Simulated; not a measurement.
# Neighbours in BaBiO₃, shell by shell

BaBiO₃ (space group Fm3̄m, No. 225), a = 8.711 Å. The picture shows the structure after relaxing cell and atoms with PBEsol.

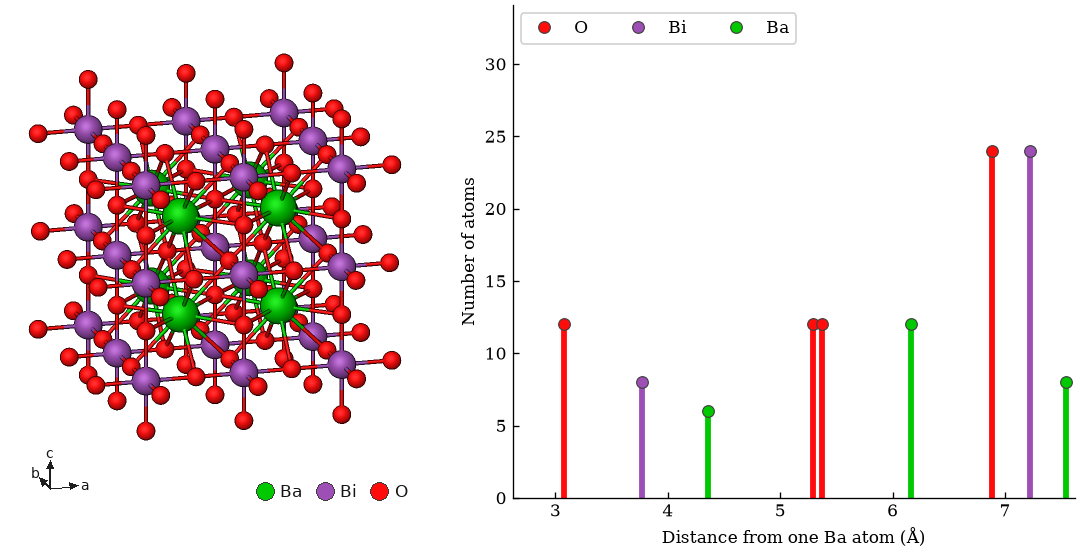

Counting outward from one Ba, the atoms come in shells: 12 O at 3.08 Å, 8 Bi at 3.77 Å, 6 Ba at 4.36 Å and 12 O at 5.29 Å. These are the distances at which a pair distribution function of the crystal peaks. The nearest other Ba atoms lie 4.36 Å away, 1.41 times as far as the first shell.

| distance (Å) | element | atoms |
| --- | --- | --- |
| 3.080 | O | 12 |
| 3.772 | Bi | 8 |
| 4.356 | Ba | 6 |
| 5.295 | O | 12 |
| 5.375 | O | 12 |
| 6.160 | Ba | 12 |
| 6.887 | O | 24 |
| 7.223 | Bi | 24 |
| 7.544 | Ba | 8 |

The run says nothing on whether this crystal structure is the stable one.

Run time: 19 s on 4 threads of Arm Neoverse V2, shared host (cell relaxation, PBEsol, BaBiO3, 10 atoms, k-mesh 8×8×8, cutoff 420 eV).
